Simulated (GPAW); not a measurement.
**Dielectric function and optical constants of SnS2 (Berndtite-2T)**

Aim: the dielectric function of SnS2 (Berndtite-2T), and the optical constants that follow from it. The cell comes from an older database entry, whose edges can differ from later determinations, mostly by under a per cent.

Main program and level: GPAW 26.7.0; DFT, LDA, plane-wave PAW (GPAW data sets), scalar-relativistic, RPA, optical limit.

The database entry behind the starting cell differs from later determinations by our own check (c about 0.5 % short), so it need not match the best structure at ambient conditions.

## 1. Starting point

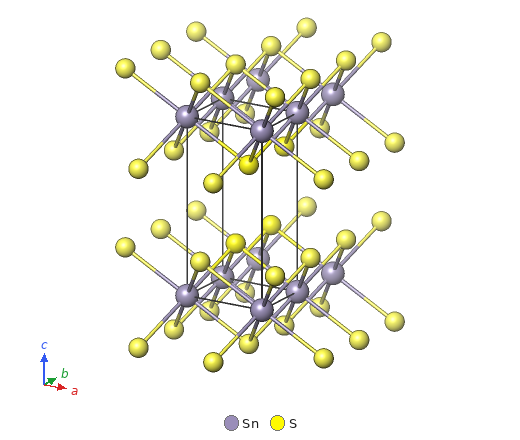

Start, viewed slightly off an axis; tin purple, sulfur yellow. 1×2×1 cells are drawn. Some periodic images of atoms are drawn too.

## 2. Ground state

The self-consistent density comes first; it also tells whether there is a gap, which decides the occupations and the need for a Drude term.

This step: DFT, LDA, plane-wave PAW (GPAW data sets), scalar-relativistic, ground state (GPAW 26.7.0).

gs.py reads:

```python
from ase import Atoms
from ase.dft.bandgap import bandgap
from gpaw import GPAW, PW, FermiDirac

atoms = Atoms(['Sn', 'S', 'S'],
              cell=[[3.639000000016, 0.000000000000, 0.000000000000],
                    [-1.819500000008, 3.151466444386, 0.000000000000],
                    [0.000000000000, 0.000000000000, 5.868000000000]],
              scaled_positions=[[0.000000000000, 0.000000000000, 0.000000000000],
                                [0.666666666667, 0.333333333333, 0.750000000000],
                                [0.333333333333, 0.666666666667, 0.250000000000]],
              pbc=[True, True, True])
atoms.calc = GPAW(mode=PW(450), xc='LDA', kpts={'size': (9, 9, 4), 'gamma': True},
                  occupations=FermiDirac(0.05), maxiter=150, txt='gs.txt')
print('energy (eV)', atoms.get_potential_energy())
print('Fermi level (eV)', atoms.calc.get_fermi_level())
print('valence electrons', atoms.calc.get_number_of_electrons())
print('gap (eV)', bandgap(atoms.calc, output=None)[0])
print('direct gap (eV)', bandgap(atoms.calc, direct=True, output=None)[0])
atoms.calc.write('gs.gpw')
```

The run is started by

```sh
OMP_NUM_THREADS=1 python gs.py
```

Numbers of over 12 decimals in the logs are rounded to 6 here.

Output:

```text
__  _  _
 | _ |_)|_||  |
 |__||  | ||/\| - 26.7.0

Versions:
  Python: 3.12.14
  ASE:    3.29.0
  Numpy:  2.5.5
  Scipy:  1.18.1
  Libxc:  7.0.0

Input parameters:
  mode=PW(ecut=450.000000),
  kpts=MonkhorstPack(size=(9, 9, 4), gamma=True),
  maxiter=150,
  occupations=Occupations(name='fermi-dirac', width=0.05, fixmagmom=False),
  xc=XC(name='LDA')

Diagonalizing LCAO Hamiltonian
Converting LCAO to pw mode

            S

         S

       Sn

Atoms  # Å, Bohr magnetons
|   | symbol |         x |        y |        z |    initial magnetic moments |
| 0 |     Sn |  0.000000 | 0.000000 | 0.000000 | ( 0.0000,  0.0000,  0.0000) |
| 1 |      S |  1.819500 | 1.050489 | 4.401000 | ( 0.0000,  0.0000,  0.0000) |
| 2 |      S | -0.000000 | 2.100978 | 1.467000 | ( 0.0000,  0.0000,  0.0000) |

Unit cell  # Å
| periodic |         x |        y |        z |  lengths |     angles |
|      yes |  3.639000 | 0.000000 | 0.000000 | 3.639000 |  90.000000 |
|      yes | -1.819500 | 3.151466 | 0.000000 | 3.639000 |  90.000000 |
|      yes |  0.000000 | 0.000000 | 5.868000 | 5.868000 | 120.000000 |

Number of symmetries: 12
Symmetry operations  # r_c * U_cc + t_c -> r_c
|    | kind |            matrix            |
|  0 |  σ   |  1, 1, 0,  0,-1, 0,  0, 0, 1 |
|  1 |  S6  |  1, 1, 0, -1, 0, 0,  0, 0,-1 |
|  2 |  E   |  1, 0, 0,  0, 1, 0,  0, 0, 1 |
|  3 |  C2  |  1, 0, 0, -1,-1, 0,  0, 0,-1 |
|  4 |  C2  |  0, 1, 0,  1, 0, 0,  0, 0,-1 |
|  5 |  C3  |  0, 1, 0, -1,-1, 0,  0, 0, 1 |
|  6 |  S6  |  0,-1, 0,  1, 1, 0,  0, 0,-1 |
|  7 |  σ   |  0,-1, 0, -1, 0, 0,  0, 0, 1 |
|  8 |  σ   | -1, 0, 0,  1, 1, 0,  0, 0, 1 |
|  9 |  i   | -1, 0, 0,  0,-1, 0,  0, 0,-1 |
| 10 |  C3  | -1,-1, 0,  1, 0, 0,  0, 0, 1 |
| 11 |  C2  | -1,-1, 0,  0, 1, 0,  0, 0,-1 |

BZ-sampling:
  Number of BZ points: 324
  Number of IBZ points: 43

  Monkhorst-Pack size: [9, 9, 4]
  Monkhorst-Pack shift: [0.0, 0.0, 0.125]

K-points  # in reciprocal-cell coordinates
|     |                                coordinates |     weight |
|   0 | (  0.00000000,   0.00000000,   0.00000000) | 0.00308642 |
|   1 | (  0.00000000,   0.00000000,   0.25000000) | 0.00617284 |
|   2 | (  0.00000000,   0.00000000,   0.50000000) | 0.00308642 |
|   3 | (  0.11111111,   0.00000000,  -0.25000000) | 0.01851852 |
|   4 | (  0.11111111,   0.00000000,   0.00000000) | 0.01851852 |
|   5 | (  0.11111111,   0.00000000,   0.25000000) | 0.01851852 |
|   6 | (  0.11111111,   0.00000000,   0.50000000) | 0.01851852 |
|   7 | (  0.22222222,  -0.11111111,   0.00000000) | 0.01851852 |
|   8 | (  0.22222222,  -0.11111111,   0.25000000) | 0.03703704 |
|   9 | (  0.22222222,  -0.11111111,   0.50000000) | 0.01851852 |
| ... |                                            |            |
|  42 | (  0.44444444,   0.44444444,   0.50000000) | 0.01851852 |

Plane wave coefficients: 1478
Cutoff: 450.000000 eV

Spin-components: 1 (collinear spins)
Bands:           17
Projectors:      16
Spin-degeneracy: 2
Datatype:        complex128

Parallelization:
  kpt:    1
  domain: 1
  band:   1

Density:
  Valence electrons: 26.0
  Components: 1
  Grid points: [18 18 30]
  Charge: 0.0  # |e|

Potential:
  Grid points: [18 18 30]

species:
  Sn:
    name:    Tin
    id:
    Z:       50.0
    valence: 14
    core:    36
    charge:  0.0  # [|e|]
    compensation charges:
      type: gauss
      rc: 0.38  # [Å]
      lmax: 2
    cutoffs:
      filter: 2.23  # [Å]
      core: 2.35  # [Å]
    projectors
    | kind |    occ | energy [eV] | rcut [Å] |
    |   5s |  2.000 |     -10.799 |    1.201 |
    |   5p |  2.000 |      -3.869 |    1.270 |
    |   4d | 10.000 |     -25.910 |    1.185 |
    |    s |        |      16.413 |    1.201 |
    |    p |        |      23.342 |    1.270 |
    |    d |        |       1.302 |    1.185 |

    Using partial waves for Sn as LCAO basis

  S:
    name:    Sulfur
    id:
    Z:       16.0
    valence: 6
    core:    10
    charge:  0.0  # [|e|]
    compensation charges:
      type: gauss
      rc: 0.24  # [Å]
      lmax: 2
    cutoffs:
      filter: 1.77  # [Å]
      core: 1.66  # [Å]
    projectors
    | kind |    occ | energy [eV] | rcut [Å] |
    |   3s |  2.000 |     -17.278 |    0.974 |
    |   3p |  4.000 |      -7.106 |    0.979 |
    |    s |        |       9.933 |    0.974 |
    |    p |        |      20.105 |    0.979 |
    |    d |        |       0.000 |    0.900 |

    Using partial waves for S as LCAO basis

Reference energy: -189514.754698  # eV

eigensolver:
  PPCG
  Converge bands: occupied
  niter=2

density mixing:
  MSR1-Mixer
  Pratt-step length: 0.05
  Maximum mixing coefficient: 0.75
  Old densities: 10
  SVD Regularization: 0.005
  Good broyden scale: 1.0
  Trust region scale: 1.0
  Backstep threshold: 4.0
  History deletion threshold: 6.0
  Fourier metric: weight=20.0, sigma=0.015

occupation numbers:
  Fermi-Dirac:
    width: 0.0500  # eV

poisson solver:
  ecut: 3600.000000  # eV

xc functional:
  name: None

convergence criteria:
- Maximum [total energy] change in last 3 cyles: 0.0005 eV / valence electron
- Maximum integral of absolute [dens]ity change: 0.0001 electrons / valence electron
- Maximum integral of absolute [eigenst]ate change: 4e-08 eV^2 / valence electron
maximum number of iterations: 150

SCF iterations
|iter     |      energy | eigst |  dens |
|iter:   1||  -15.693342 | +0.18 |       |
|iter:   2||  -15.614609 | -1.55 | -1.17 |
|iter:   3||  -15.290994 | -1.53 | -1.21 |
|iter:   4||  -15.254225 | -2.13 | -1.63 |
|iter:   5||  -15.251810 | -3.70 | -2.00 |
|iter:   6||  -15.251085c| -3.81 | -2.40 |
|iter:   7||  -15.251085c| -5.57 | -3.36 |
|iter:   8||  -15.251086c| -6.66 | -3.91 |
|iter:   9||  -15.251086c| -7.73c| -4.60c|

Converged in 9 steps
SCF loop duration: 17.701 s (1.967 s/step)
Energy contributions relative to reference atoms: (reference = -189514.754698)

Energy contributions:
  Kinetic:          19.487915
  Coulomb:         -17.735240
  Zero:              0.009028
  External:          0.000000
  Xc:              -17.012790
  Entropy:          -0.000000
  Spinorbit:         0.000000
  ----------------------------
  Free energy:     -15.251086
  Extrapolated:    -15.251086

dipole moment: (-6.096496, -10.559440, -19.661575)  # |e|*Ang

Fermi level: 5.216
Eigenvalues  # (at kpt = [0.000, 0.000, 0.000])
| band index |      eig [eV] | occ [0-2] |
|          0 |       -16.310 |     2.000 |
|        ... |               |           |
|          5 |        -9.341 |     2.000 |
|          6 |        -7.198 |     2.000 |
|          7 |        -1.202 |     2.000 |
|          8 |         3.884 |     2.000 |
|          9 |         3.884 |     2.000 |
|         10 |         4.192 |     2.000 |
|         11 |         4.192 |     2.000 |
|         12 |         4.565 |     2.000 |
|         13 |         6.295 |     0.000 |
|         14 |         8.000 |     0.000 |
|         15 |         9.827 |     0.000 |
|         16 |         9.827 |     0.000 |

Gap: 1.266 eV
Transition (v -> c):
  (s=0, k=0, n=12, [0.00, 0.00, 0.00]) -> (s=0, k=32, n=13, [0.44, 0.00, -0.25])
Direct/indirect transitions are different
Direct gap: 1.730 eV
Transition at: (s=0, k=0, n=12, [0.00, 0.00, 0.00])

--- standard output ---
energy (eV) -15.251086
Fermi level (eV) 5.215806
valence electrons 26.0
gap (eV) 1.265941
direct gap (eV) 1.730486
```

Wall time 20 s (1 thread of Arm Neoverse V1, shared host); peak memory 0.16 GiB.

Read-outs, printed or worked out from the files:

| Quantity | Value |
| --- | --- |
| energy | -15.25 eV |
| Fermi energy | 5.216 eV |
| gap on the k-mesh | 1.266 eV |
| direct gap on the mesh | 1.730 eV |
| electrons | 26 |

There is a gap, 1.27 eV on this mesh (points off the mesh can give less), so no carriers' term is needed.

## 3. Bands for the response

The response needs many more empty bands than the density does.

This step: DFT, LDA, plane-wave PAW (GPAW data sets), scalar-relativistic, bands at fixed density (GPAW 26.7.0).

nscf.py reads:

```python
from ase.dft.bandgap import bandgap
from gpaw import GPAW, FermiDirac

calc = GPAW('gs.gpw').fixed_density(kpts={'size': (12, 12, 12), 'gamma': True}, nbands=52, convergence={'bands': 46},
                                    occupations=FermiDirac(0.001), txt='nscf.txt')
print('gap (eV)', bandgap(calc, output=None)[0])
print('direct gap (eV)', bandgap(calc, direct=True, output=None)[0])
print('top band over the Fermi level (eV)', min(calc.get_eigenvalues(kpt=k)[45] for k in range(len(calc.get_ibz_k_points()))) - calc.get_fermi_level())
calc.write('full.gpw', mode='all')
```

The run is started by

```sh
OMP_NUM_THREADS=1 python nscf.py
```

Output:

```text
Diagonalizing LCAO Hamiltonian
Converting LCAO to pw mode
convergence criteria:
- Maximum integral of absolute [eigenst]ate change: 4e-08 eV^2 / valence electron
maximum number of iterations: 150

SCF iterations
|iter     |      energy | eigst |  dens |
|iter:   1||             | +3.56 |       |
|iter:   2||             | +2.26 |       |
|iter:   3||             | +1.31 |       |
|iter:   4||             | +0.20 |       |
|iter:   5||             | -0.76 |       |
|iter:   6||             | -1.74 |       |
|iter:   7||             | -2.57 |       |
|iter:   8||             | -3.52 |       |
|iter:   9||             | -4.34 |       |
|iter:  10||             | -5.27 |       |
|iter:  11||             | -6.07 |       |
|iter:  12||             | -6.92 |       |
|iter:  13||             | -7.40c|       |
SCF steps: 13
  __  _  _
 | _ |_)|_||  |
 |__||  | ||/\| - 26.7.0

Versions:
  Python: 3.12.14
  ASE:    3.29.0
  Numpy:  2.5.5
  Scipy:  1.18.1
  Libxc:  7.0.0

Input parameters:
  mode=PW(ecut=450.000000),
  convergence={'bands': 46},
  gpts=array([18, 18, 30]),
  kpts=MonkhorstPack(size=(12, 12, 12), gamma=True),
  maxiter=150,
  nbands=52,
  occupations=Occupations(name='fermi-dirac', width=0.001, fixmagmom=False),
  parallel={},
  xc=XC(name='LDA')

--- standard output ---
gap (eV) 1.238831
direct gap (eV) 1.730486
top band over the Fermi level (eV) 28.155197
```

Wall time 5.7 min (1 thread); peak memory 0.45 GiB.

Read-outs, printed or worked out from the files:

| Item | Value |
| --- | --- |
| gap on the k-mesh | 1.239 eV |

## 4. Dielectric function, RPA

Transitions between filled and empty bands, summed over the zone, give the optical response, so mesh, band count and broadening shape it.

The induced potential is part of this response.

This step: DFT, LDA, plane-wave PAW (GPAW data sets), scalar-relativistic, RPA, optical limit (GPAW 26.7.0).

df.py reads:

```python
from gpaw.response.df import DielectricFunction

df = DielectricFunction('full.gpw', frequencies={'type': 'nonlinear', 'domega0': 0.03, 'omega2': 8},
                        ecut=50,
                        eta=0.2,
                        nbands=46,
                        txt='df.txt')
for direction in ['x', 'z']:
    df.get_dielectric_function(xc='RPA', direction=direction, filename=f'df_{direction}.csv')
```

The run is started by

```sh
OMP_NUM_THREADS=1 python df.py
```

Output:

```text
Using integrator: PointIntegrator
NonLinearFrequencyDescriptor(from 0.000 to 52.232 eV, 471 points)
Nonperiodic BCs:  [False False False]
Using integrator: PointIntegrator
NonLinearFrequencyDescriptor(from 0.000 to 52.232 eV, 471 points)
Nonperiodic BCs:  [False False False]

Calculating chi0 body with:
    Ground state adapter containing:
    Number of spins: 1
    Number of kpoints: 1728
    Number of irreducible kpoints: 193
    Number of completely occupied states: 13
    Number of partially occupied states: 13

    Linear response parametrization:
    q_c: [0.0, 0.0, 0.0]
    Number of frequency points: 471
    Planewave cutoff: 50.0
    Number of bands: 46
    Number of planewaves: 55
    Broadening (eta): 0.2

Integrating chi0 body.

Symmetries of q_c:
    Direct symmetries (Uq -> q): 12
    Indirect symmetries (TUq -> q): 0
In total 12 allowed symmetries.

193 groups of equivalent kpoints. 88.831019% reduction.

Integral kind: spectral function

Calculating chi0 optical extensions with:
    Ground state adapter containing:
    Number of spins: 1
    Number of kpoints: 1728
    Number of irreducible kpoints: 193
    Number of completely occupied states: 13
    Number of partially occupied states: 13

    Linear response parametrization:
    Number of frequency points: 471
    Planewave cutoff: 50.0
    Number of bands: 46
    Number of planewaves: 55
    Broadening (eta): 0.2
Integrating chi0 head and wings.

Symmetries of q_c:
    Direct symmetries (Uq -> q): 12
    Indirect symmetries (TUq -> q): 0
In total 12 allowed symmetries.

193 groups of equivalent kpoints. 88.831019% reduction.

Integral kind: spectral function wings
```

Run time: 47 s. Hardware: 1 thread; peak memory 0.31 GiB.

Numbers from this step:

| Quantity | Value |
| --- | --- |
| electronic dielectric constant ε∞, mean over x, y and z (by symmetry where fewer were run) | 7.888 |
| main peak of Im epsilon, first axis | 4.663 eV |
| centre of weight of the strongest loss peak in the window | 18.59 eV |

Some rows of df_x.csv (energy; Re and Im without local fields; Re and Im with them):

```text
0.000000, 9.658024, 0.000000, 8.607519, 0.000000
0.555532, 9.815172, 0.118977, 8.745525, 0.104701
1.143969, 10.403034, 0.316239, 9.264873, 0.281737
1.768324, 11.808529, 1.188376, 10.506776, 1.112683
2.431988, 12.657759, 3.824849, 11.032262, 3.487963
3.138794, 12.856437, 5.653458, 11.020255, 4.773343
3.893091, 11.414230, 12.599043, 10.256028, 10.237517
4.699832, 4.799718, 14.910945, 5.099856, 13.135959
5.564682, -2.029077, 13.086481, -1.189492, 11.298935
6.494155, -3.095482, 8.022175, -1.472771, 7.520590
7.495775, -2.637583, 4.667356, -2.517469, 4.730637
8.578281, -0.979524, 4.711270, -0.853201, 3.413510
9.751884, -2.332536, 3.027874, -1.577491, 2.743440
11.028587, -1.734745, 1.912975, -1.197644, 1.816597
12.422601, -1.151354, 1.237620, -0.768965, 1.168963
13.950874, -0.905217, 0.841494, -0.440070, 0.925206
15.633783, -0.488461, 0.463885, -0.283307, 0.649912
17.496047, -0.153961, 0.315107, 0.006995, 0.413553
19.567954, 0.104081, 0.183085, 0.234614, 0.360049
21.887015, 0.321893, 0.104481, 0.337956, 0.252289
24.500258, 0.548857, 0.084740, 0.543739, 0.194124
```

Values under the direct gap are tails of Lorentzian lines. The Im ε by photon energy; read off at these points:

```csv
photon energy (eV),E ∥ x,E ∥ z
0.0,0,0
1.0,0.224,0.255
2.0,1.80,4.14
2.4,3.36,5.47
3.0,4.50,3.43
4.0,10.5,1.31
4.7,13.1,2.25
5.0,11.5,3.18
5.3,13.0,4.48
6.0,7.97,5.04
7.0,6.21,4.54
8.0,3.27,3.81
9.0,3.55,4.62
9.5,3.06,5.80
10.0,2.49,5.46
11.0,1.83,3.89
12.0,1.33,3.16
13.0,1.05,1.82
14.0,0.915,1.20
15.0,0.785,0.890
16.0,0.588,0.712
17.0,0.474,0.616
18.0,0.384,0.489
19.0,0.357,0.344
20.0,0.350,0.307
21.0,0.294,0.222
22.0,0.245,0.217
23.0,0.199,0.187
24.0,0.186,0.175
```

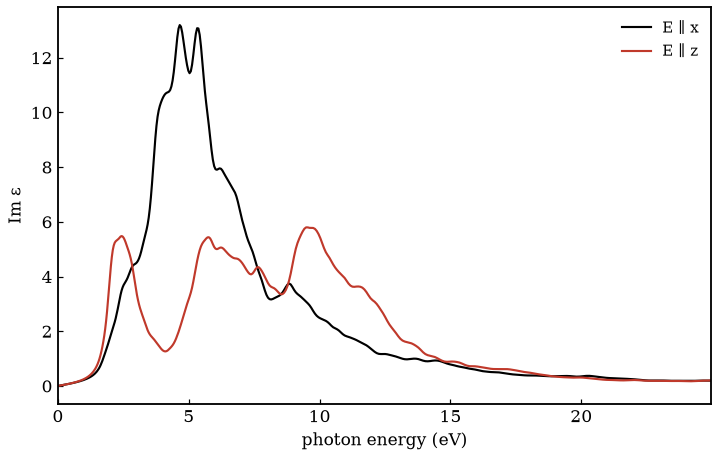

Im ε, plotted against photon energy.

(Part 1 of 2 ends here.)

[Machine, clock and banner lines and Python warnings are left out of the logs.]

[Logs are printed without paths, hosts, clocks, repeated set-up lines and the standing remarks that a program may print on its own settings, such as how far it seeks lower states.]

[Hosts, paths, dates, database ids (printed as entryN), source tags and the programs' standing remarks are cut or masked in the printed files.]
